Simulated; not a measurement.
**GeH₄O (triplet): one geometry, many settings**

Aim: run GeH₄O (triplet) at one geometry under a spread of methods and options, and see what each costs and gives.

The runs use an electronic-structure code, Gaussian basis; the settings change from run to run.

17 further runs of the same task are left out: 1 for a known fault of the program, 6 that didn't finish, 10 set aside as unsound or not needed.

## Step 1: The geometry

The geometry is a PBE0/def2-TZVP stationary point (not a proven minimum) of the parent state, kept for this charge and spin. No spin-orbit coupling is included. The filled d shell of Ge may be among the frozen orbitals whatever the setting's name suggests; the logs give the count.

6 atoms, charge 0, spin multiplicity 3.

Atoms are counted from 1 here; the program's logs count them from 0.

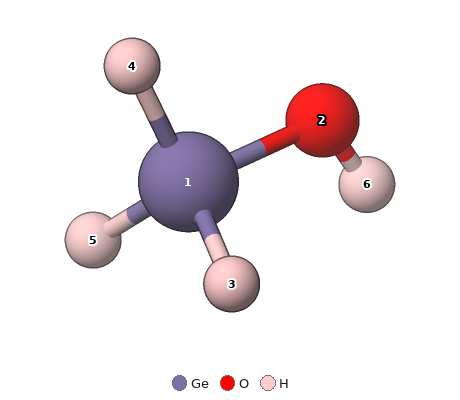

The geometry (germanium purple, oxygen red, hydrogen pink); atoms are numbered from 1 in the order of the file.

## Step 2: CCSD(T) on UHF/cc-pVDZ

Contents of in.yaml:

```yaml
crystal:
  periodic: [false, false, false]
  atoms:
    - {symbol: Ge, position_ang: [0.000000, -0.011677, 0.315636]}
    - {symbol: O, position_ang: [0.000000, 0.105329, -1.463675]}
    - {symbol: H, position_ang: [1.259685, -0.760144, 0.793059]}
    - {symbol: H, position_ang: [0.000000, 1.443682, 0.790510]}
    - {symbol: H, position_ang: [-1.259685, -0.760144, 0.793059]}
    - {symbol: H, position_ang: [0.000000, -0.753786, -1.890382]}
basis:
  gaussian: {orbitals: cc-pVDZ}
magnetization: {spin_polarized: true, initial_magnetization: 2}
correlation: {method: ccsd_t, electrons: valence}
output: {forces: true}
```

Run with:

```console
> dft run in.yaml --threads 1 --pin off --events-out ev --progress --plain --max-ram 2393MiB
```

The log of the run, shortened:

```text
Functional definition: HF
  name "HF"
  cite "Fock, Z. Phys. 61, 126 (1930) doi:10.1007/BF01340294"
  parent pbe
[...]
626 factors; integrals over basis functions are off by at most 1.4e-3 eV
[...]
mean field -58567.18855713 eV, -2152.3044812082 hartree, gradient 2.6e-6 eV, S^2 2.009207; 12 other end points of the search recorded, 0 dependent functions left out
determinant -58567.18855713 eV, -2152.3044812082 hartree, with singles and doubles -58575.92090889 eV, -2152.6253892165 hartree
determinant -58566.03663561 eV, -2152.2621488732 hartree, with singles and doubles -58574.76561486 eV, -2152.5829329441 hartree
determinant -58565.00035116 eV, -2152.2240661221 hartree, with singles and doubles -58574.13900668 eV, -2152.5599055181 hartree
determinant -58564.56553292 eV, -2152.2080868464 hartree, with singles and doubles -58573.25842144 eV, -2152.5275446075 hartree
determinant -58564.53207679 eV, -2152.2068573563 hartree, with singles and doubles -58573.36566843 eV, -2152.5314858616 hartree
determinant -58564.46945577 eV, -2152.2045560765 hartree, with singles and doubles -58573.42552292 eV, -2152.5336854735 hartree
determinant -58564.25717933 eV, -2152.1967550612 hartree, with singles and doubles -58573.29598301 eV, -2152.5289249697 hartree
10 core orbitals not correlated: weight in the atoms' cores, before any rotation towards them, 1.000 or more for the frozen orbitals, at most 0.000 for the correlated occupied ones
reference -58567.18855713 eV, -2152.3044812082 hartree; 13, 11 occupied and 38, 40 virtual orbitals, 626 factors
second order -7.66556428 eV of doubles, -0.00000000 eV of singles
cycle   1  -8.73372708 eV  change   -1.4e-3 eV  update   4.4e-3
[...]
cycle  13  -8.74370251 eV  change    2.5e-7 eV  update   5.3e-7
perturbative correction -0.23404326 eV, -0.0086009312 hartree
[...]
Total energy: -58576.16630290 eV, -2152.6344072800 hartree
Atom 0 at     0.000000    -0.011677     0.315636 Å, force    -0.000000    -0.503933     5.740097 eV/Å
Atom 1 at     0.000000     0.105329    -1.463675 Å, force    -0.000000     3.903502    -4.247998 eV/Å
Atom 2 at     1.259685    -0.760144     0.793059 Å, force    -0.026164    -0.040629     0.095314 eV/Å
Atom 3 at     0.000000     1.443682     0.790510 Å, force    -0.000000    -0.060424    -0.198010 eV/Å
Atom 4 at    -1.259685    -0.760144     0.793059 Å, force     0.026164    -0.040629     0.095314 eV/Å
Atom 5 at     0.000000    -0.753786    -1.890382 Å, force     0.000000    -3.257887    -1.484718 eV/Å
Dipole moment:    -0.000000    -0.095372    -0.206316 e Å
```

Wall time 98 s (1 thread of Intel Xeon at 2.50GHz, shared host); peak memory 0.32 GiB.

From the report: ⟨S²⟩ of the determinant 2.009 (pure triplet: 2.00); correlation -8.9777 eV; T1 0.029; largest double amplitude 0.04.

## Step 3: MP2 on UHF/6-31G

in.yaml: that of step 2 with these lines changed.

```diff
@@ -10,5 +10,5 @@
 basis:
-  gaussian: {orbitals: cc-pVDZ}
+  gaussian: {orbitals: 6-31G}
 magnetization: {spin_polarized: true, initial_magnetization: 2}
-correlation: {method: ccsd_t, electrons: valence}
+correlation: {method: mp2, electrons: all}
 output: {forces: true}
```

Same command.

The log of the run, shortened:

```text
Functional definition: HF
  name "HF"
  cite "Fock, Z. Phys. 61, 126 (1930) doi:10.1007/BF01340294"
  parent pbe
[...]
456 factors; integrals over basis functions are off by at most 4.0e-4 eV
[...]
mean field -58557.76604626 eV, -2151.9582103206 hartree, gradient 1.6e-6 eV, S^2 2.006860; 7 other end points of the search recorded, 0 dependent functions left out
reference -58557.76604626 eV, -2151.9582103206 hartree; 23, 21 occupied and 23, 25 virtual orbitals, 456 factors
second order -9.89240739 eV of doubles, -0.00000000 eV of singles
[...]
Total energy: -58567.65845365 eV, -2152.3217495869 hartree
Atom 0 at     0.000000    -0.011677     0.315636 Å, force     0.000000    -0.596281     6.477636 eV/Å
Atom 1 at     0.000000     0.105329    -1.463675 Å, force     0.000000     4.026766    -4.296082 eV/Å
Atom 2 at     1.259685    -0.760144     0.793059 Å, force     0.006019     0.041490     0.084499 eV/Å
Atom 3 at     0.000000     1.443682     0.790510 Å, force     0.000000     0.051235    -0.160338 eV/Å
Atom 4 at    -1.259685    -0.760144     0.793059 Å, force    -0.006019     0.041490     0.084499 eV/Å
Atom 5 at     0.000000    -0.753786    -1.890382 Å, force    -0.000000    -3.564700    -2.190213 eV/Å
Dipole moment:     0.000000    -0.112331    -0.208770 e Å
```

It took 6.5 s on 1 thread of Intel Xeon at 2.50GHz, shared host.

From the report: ⟨S²⟩ of the determinant 2.007 (pure triplet: 2.00).

## Step 4: NEVPT2(4,3)/6-31G

in.yaml: that of step 3 with these lines changed.

```diff
@@ -11,4 +11,4 @@
   gaussian: {orbitals: 6-31G}
-magnetization: {spin_polarized: true, initial_magnetization: 2}
-correlation: {method: mp2, electrons: all}
-output: {forces: true}
+magnetization: {spin_polarized: false, initial_magnetization: 2}
+correlation: {method: sc_nevpt2, electrons: outside_noble_gas, active_space: {window: {electrons: 4, orbitals: 3}, states: [{multiplicity: 3, weights: [1, 0.5]}]}}
+scf: {lower_state_search: off}
```

Same command.

The log of the run, shortened:

```text
Functional definition: HF
  name "HF"
  cite "Fock, Z. Phys. 61, 126 (1930) doi:10.1007/BF01340294"
  parent pbe
[...]
865 factors; integrals over basis functions are off by at most 9.2e-8 eV
[...]
mean field -58557.68618674 eV, -2151.9552755375 hartree, gradient 5.5e-6 eV, S^2 2.000000; 0 other end points of the search recorded, 0 dependent functions left out
reference -58557.68618674 eV, -2151.9552755375 hartree; 23, 21 occupied and 23, 25 virtual orbitals, 865 factors
state -58557.66686127 eV, -2151.9545653396 hartree
state -58556.60881294 eV, -2151.9156827804 hartree
state -58557.66686127 eV, -2151.9545653396 hartree; corrected -58561.79770235 eV, -2152.1063709492 hartree
state -58556.60881294 eV, -2151.9156827804 hartree; corrected -58560.69650187 eV, -2152.0659025781 hartree
Total energy: -58561.43063553 eV, -2152.0928814922 hartree
Checks for a lower state left out: stability, starts, cluster_reference, orbital_swaps, neighbouring_geometries, increment
```

Wall time 4.4 s (1 thread of Intel Xeon at 2.50GHz, shared host).

From the report: 4 determinants; active occupations (of the averaged states) 1.67, 1.33, 1.00.

## Step 5: MP2 on ROHF/cc-pVDZ

in.yaml: that of step 4 with these lines changed.

```diff
@@ -10,5 +10,6 @@
 basis:
-  gaussian: {orbitals: 6-31G}
+  gaussian: {orbitals: cc-pVDZ}
 magnetization: {spin_polarized: false, initial_magnetization: 2}
-correlation: {method: sc_nevpt2, electrons: outside_noble_gas, active_space: {window: {electrons: 4, orbitals: 3}, states: [{multiplicity: 3, weights: [1, 0.5]}]}}
-scf: {lower_state_search: off}
+correlation: {method: mp2, electrons: valence}
+scf: {lower_state_search: full}
+output: {forces: true}
```

Same command.

The log of the run, shortened:

```text
Functional definition: HF
  name "HF"
  cite "Fock, Z. Phys. 61, 126 (1930) doi:10.1007/BF01340294"
  parent pbe
[...]
626 factors; integrals over basis functions are off by at most 1.4e-3 eV
[...]
mean field -58567.02954058 eV, -2152.2986374579 hartree, gradient 2.2e-6 eV, S^2 2.000000; 14 other end points of the search recorded, 0 dependent functions left out
[...]
10 core orbitals not correlated: weight in the atoms' cores, before any rotation towards them, 1.000 or more for the frozen orbitals, at most 0.000 for the correlated occupied ones
reference -58567.02954058 eV, -2152.2986374579 hartree; 13, 11 occupied and 38, 40 virtual orbitals, 626 factors
second order -7.72986371 eV of doubles, -0.11026705 eV of singles
[...]
Total energy: -58574.86967134 eV, -2152.5867569490 hartree
Atom 0 at     0.000000    -0.011677     0.315636 Å, force    -0.000000    -0.758704     6.788729 eV/Å
Atom 1 at     0.000000     0.105329    -1.463675 Å, force     0.000000     4.027213    -4.851328 eV/Å
Atom 2 at     1.259685    -0.760144     0.793059 Å, force    -0.171003     0.143559    -0.045154 eV/Å
Atom 3 at     0.000000     1.443682     0.790510 Å, force    -0.000000    -0.151002    -0.209485 eV/Å
Atom 4 at    -1.259685    -0.760144     0.793059 Å, force     0.171003     0.143559    -0.045154 eV/Å
Atom 5 at     0.000000    -0.753786    -1.890382 Å, force     0.000000    -3.404624    -1.637608 eV/Å
Dipole moment:     0.000000    -0.067630    -0.287891 e Å
```

Wall time 30 s (1 thread of Intel Xeon at 2.50GHz, shared host).

## Step 6: CASSCF(14,8)/STO-3G

in.yaml: that of step 5 with these lines changed.

```diff
@@ -10,6 +10,5 @@
 basis:
-  gaussian: {orbitals: cc-pVDZ}
+  gaussian: {orbitals: STO-3G, fitting: {mean_field: def2-universal-jkfit}}
 magnetization: {spin_polarized: false, initial_magnetization: 2}
-correlation: {method: mp2, electrons: valence}
-scf: {lower_state_search: full}
-output: {forces: true}
+correlation: {active_space: {window: {electrons: 14, orbitals: 8}}}
+scf: {lower_state_search: off}
```

Launched as before.

The log of the run:

```text
Functional definition: HF
  name "HF"
  cite "Fock, Z. Phys. 61, 126 (1930) doi:10.1007/BF01340294"
  parent pbe
  exchange = exact_x
  correlation = 0
these checks for a lower state are left out or cut short: stability, starts, cluster_reference, orbital_swaps, neighbouring_geometries, increment
415 factors; integrals over basis functions are off by at most 1.6e-2 eV
mean field evaluation 1: about -57892.6157 eV, gradient 1.7e1 eV
mean field evaluation 2: about -57895.4032 eV, gradient 1.1e1 eV
mean field evaluation 4: about -57896.2630 eV, gradient 1.6e0 eV
mean field evaluation 8: about -57896.3163 eV, gradient 1.2e-6 eV
mean field -57896.31630193 eV, -2127.6503805634 hartree, gradient 1.2e-6 eV, S^2 2.000000; 0 other end points of the search recorded, 0 dependent functions left out
reference -57896.31630193 eV, -2127.6503805634 hartree; 23, 21 occupied and 4, 6 virtual orbitals, 415 factors
state -57896.34162621 eV, -2127.6513112133 hartree
Total energy: -57896.34162621 eV, -2127.6513112133 hartree
Checks for a lower state left out: stability, starts, cluster_reference, orbital_swaps, neighbouring_geometries, increment
```

Run time: 3.2 s. Hardware: 1 thread of Intel Xeon at 2.50GHz, shared host.

From the report: 64 determinants; active occupations 2.00, 2.00, 2.00, 2.00, 2.00, 2.00, 1.00, 1.00.

## Step 7: HF/6-31G

in.yaml: that of step 6 with these lines changed.

```diff
@@ -10,5 +10,7 @@
 basis:
-  gaussian: {orbitals: STO-3G, fitting: {mean_field: def2-universal-jkfit}}
-magnetization: {spin_polarized: false, initial_magnetization: 2}
-correlation: {active_space: {window: {electrons: 14, orbitals: 8}}}
-scf: {lower_state_search: off}
+  gaussian: {orbitals: 6-31G, fitting: {mean_field: def2-universal-jkfit}}
+magnetization: {spin_polarized: true, initial_magnetization: 2}
+hamiltonian: {xc: hf}
+accuracy: high
+scf: {lower_state_search: full}
+output: {orbitals: {seedname: orbitals}}
```

Same command.

The log of the run, shortened:

```text
Functional definition: HF
  name "HF"
  cite "Fock, Z. Phys. 61, 126 (1930) doi:10.1007/BF01340294"
  parent pbe
[...]
415 factors; integrals over basis functions are off by at most 8.0e-2 eV
[...]
mean field -58557.76347226 eV, -2151.9581157280 hartree, gradient 1.5e-8 eV, S^2 2.006859; 8 other end points of the search recorded, 0 dependent functions left out
reference -58557.76347226 eV, -2151.9581157280 hartree; 23, 21 occupied and 23, 25 virtual orbitals, 415 factors
Total energy: -58557.76347226 eV, -2151.9581157280 hartree
```

Run time: 8.5 s. Hardware: 1 thread of Intel Xeon at 2.50GHz, shared host.

From the report: ⟨S²⟩ of the determinant 2.007 (pure triplet: 2.00).

## Step 8: BCCD on ROHF/cc-pVDZ

in.yaml: that of step 7 with these lines changed.

```diff
@@ -10,7 +10,6 @@
 basis:
-  gaussian: {orbitals: 6-31G, fitting: {mean_field: def2-universal-jkfit}}
-magnetization: {spin_polarized: true, initial_magnetization: 2}
-hamiltonian: {xc: hf}
-accuracy: high
-scf: {lower_state_search: full}
-output: {orbitals: {seedname: orbitals}}
+  gaussian: {orbitals: cc-pVDZ}
+magnetization: {spin_polarized: false, initial_magnetization: 2}
+correlation: {method: bccd, electrons: outside_noble_gas}
+scf: {lower_state_search: light}
+output: {forces: true}
```

The command is unchanged.

The log of the run, shortened:

```text
Functional definition: HF
  name "HF"
  cite "Fock, Z. Phys. 61, 126 (1930) doi:10.1007/BF01340294"
  parent pbe
[...]
626 factors; integrals over basis functions are off by at most 1.4e-3 eV
[...]
mean field -58567.02954058 eV, -2152.2986374579 hartree, gradient 2.2e-6 eV, S^2 2.000000; 13 other end points of the search recorded, 0 dependent functions left out
[...]
determinant -58567.02954058 eV, -2152.2986374579 hartree, with singles and doubles -58575.36644858 eV, -2152.6050131761 hartree
determinant -58565.89459925 eV, -2152.2569291331 hartree, with singles and doubles -58574.21684958 eV, -2152.5627661918 hartree
determinant -58564.91543672 eV, -2152.2209455740 hartree, with singles and doubles -58573.59436543 eV, -2152.5398903214 hartree
determinant -58564.44216499 eV, -2152.2035531586 hartree, with singles and doubles -58573.63728296 eV, -2152.5414675116 hartree
[...]
reference -58567.02954058 eV, -2152.2986374579 hartree; 8, 6 occupied and 38, 40 virtual orbitals, 626 factors
second order -7.16610301 eV of doubles, -0.10977881 eV of singles
cycle   1  -8.32528457 eV  change    1.2e-2 eV  update   1.8e-2
[...]
cycle  16  -8.32395279 eV  change   -4.6e-7 eV  update   4.6e-7
[...]
Total energy: -58575.35349337 eV, -2152.6045370807 hartree
Atom 0 at     0.000000    -0.011677     0.315636 Å, force     0.000000    -0.642654     5.985634 eV/Å
Atom 1 at     0.000000     0.105329    -1.463675 Å, force    -0.000000     3.953715    -4.436389 eV/Å
Atom 2 at     1.259685    -0.760144     0.793059 Å, force     0.019822    -0.018718     0.079039 eV/Å
Atom 3 at     0.000000     1.443682     0.790510 Å, force     0.000000     0.026939    -0.176787 eV/Å
Atom 4 at    -1.259685    -0.760144     0.793059 Å, force    -0.019822    -0.018718     0.079039 eV/Å
Atom 5 at     0.000000    -0.753786    -1.890382 Å, force    -0.000000    -3.300564    -1.530536 eV/Å
Dipole moment:    -0.000000    -0.072771    -0.218544 e Å
```

Wall time 83 s (1 thread of Intel Xeon at 2.50GHz, shared host); peak memory 0.28 GiB.

From the report: correlation -8.3240 eV; largest double amplitude 0.04.

## Step 9: CCSD(T)/cc-pVDZ

in.yaml: that of step 8 with these lines changed.

```diff
@@ -11,5 +11,4 @@
   gaussian: {orbitals: cc-pVDZ}
-magnetization: {spin_polarized: false, initial_magnetization: 2}
-correlation: {method: bccd, electrons: outside_noble_gas}
-scf: {lower_state_search: light}
-output: {forces: true}
+magnetization: {spin_polarized: true, initial_magnetization: 2}
+hamiltonian: {xc: {name: PBE}}
+correlation: {method: ccsd_t, electrons: valence}
```

Same command.

The log of the run, shortened:

```text
Functional definition: PBE
  name "PBE"
  cite "Perdew, Burke & Ernzerhof, Phys. Rev. Lett. 77, 3865 (1996) doi:10.1103/PhysRevLett.77.3865"
  parent pbe
[...]
626 factors; integrals over basis functions are off by at most 1.4e-3 eV
[...]
mean field -58612.55666465 eV, -2153.9717284081 hartree, gradient 3.9e-6 eV, S^2 2.003245; 9 other end points of the search recorded, 0 dependent functions left out
10 core orbitals not correlated: weight in the atoms' cores, before any rotation towards them, 1.000 or more for the frozen orbitals, at most 0.000 for the correlated occupied ones
reference -58565.29530617 eV, -2152.2349055188 hartree; 13, 11 occupied and 38, 40 virtual orbitals, 626 factors
second order -9.53347735 eV of doubles, -0.86233558 eV of singles
cycle   1  -9.92520446 eV  change   -5.1e-1 eV  update   7.8e-2
[...]
cycle  15  -10.50870707 eV  change    1.4e-8 eV  update   5.0e-6
perturbative correction -0.32861357 eV, -0.0120763259 hartree
WARN: these amplitudes may be one of several solutions (largest doubles amplitude 0.06, level shift 3.69 eV)
Total energy: -58576.13262681 eV, -2152.6331697064 hartree
```

Wall time 34 s (1 thread of Intel Xeon at 2.50GHz, shared host).

From the report: ⟨S²⟩ of the determinant 2.003 (pure triplet: 2.00); correlation -10.8373 eV; T1 0.041; largest double amplitude 0.06. The orbitals are Kohn-Sham ones, so correlation energy and T1 don't compare with those on Hartree-Fock orbitals. The report flags that the cluster equations may have other roots.

## Step 10: All runs side by side

Where basis and cores are those of an earlier UCCSDT(Q)/cc-pVDZ run (-58575.6509 eV), and the state is the same kind, the miss against it is given. † marks a result that the program doubts.

```csv
level,correlated,functions,energy (eV),from UCCSDT(Q) (meV),time
CCSD(T) on UHF/cc-pVDZ,valence,61,-58576.1663,,98 s
MP2 on UHF/6-31G,all,46,-58567.6585,,6.5 s
"NEVPT2(4,3)/6-31G (mean of several states)",outside noble gas,46,-58561.4306,,4.4 s
MP2 on ROHF/cc-pVDZ,valence,61,-58574.8697,,30 s
"CASSCF(14,8)/STO-3G",,27,-57896.3416,,3.2 s
HF/6-31G,,46,-58557.7635,,8.5 s
BCCD on ROHF/cc-pVDZ,outside noble gas,61,-58575.3535,297.4,83 s
CCSD(T)/cc-pVDZ (on PBE orbitals) †,valence,61,-58576.1326,,34 s
```

## Step 11: Outcome

```
quantity                         value
    runs                             8
quickest    CASSCF(14,8)/STO-3G, 3.2 s
 slowest  CCSD(T) on UHF/cc-pVDZ, 98 s
```

What this shows: Total energies in different bases, with other cores or another treatment of relativity can't be set against each other. CCSD(T) on UHF/cc-pVDZ took 31 times as long as CASSCF(14,8)/STO-3G; the jobs differ in more than the method.
